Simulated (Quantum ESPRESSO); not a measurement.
# Band structure of RbCl

RbCl in the cubic space group Pm3̄m, with a = 3.936 Å. The plot shows bands taken from an LDA calculation by Quantum ESPRESSO (a plane-wave cutoff of 653 eV). Dots are the computed points. Zero is the top of the valence band.

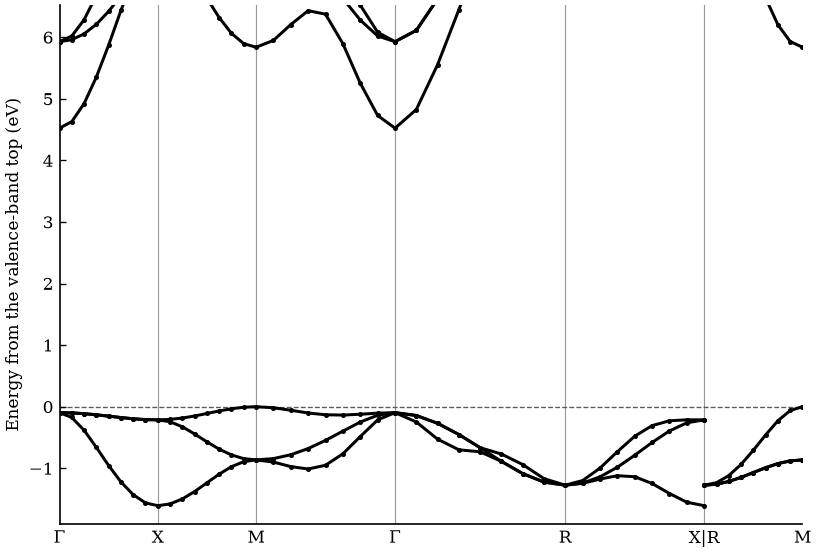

Along this path the valence-band top lies at M and the conduction-band bottom at Γ. The gap between them is 4.52 eV and indirect; the smallest vertical gap is 4.62 eV, at Γ. The uppermost set of filled bands, three in number, spans 1.6 eV on these lines. Gaps from LDA tend to fall short of measured ones, often by a third or more. This is not the usual form of RbCl, which has the space group Fm3̄m.

```
point  highest filled (eV)  lowest empty (eV)  difference (eV)
    Γ                −0.10               4.52             4.62
    X                −0.21               7.29             7.50
    M                 0.00               5.84             5.84
    R                −1.27               9.31            10.58
```

Some of these levels lie outside the frame of the plot.

Measured cost of this study's runs, whether or not they are used above (Quantum ESPRESSO's pw.x, LDA, RbCl, 2 atoms, cutoff 48 Ry), all on 4 MPI ranks of Arm Neoverse V1, shared host:

| run | k-mesh | wall time |
| --- | --- | --- |
| SCF | 6×6×6 | 3 s |
| bands at fixed density | – | 2.8 s |

Each time is that of one step. Some steps read the files of earlier runs, which need not all be listed here.

[This study's Quantum ESPRESSO runs used version 7.5.]
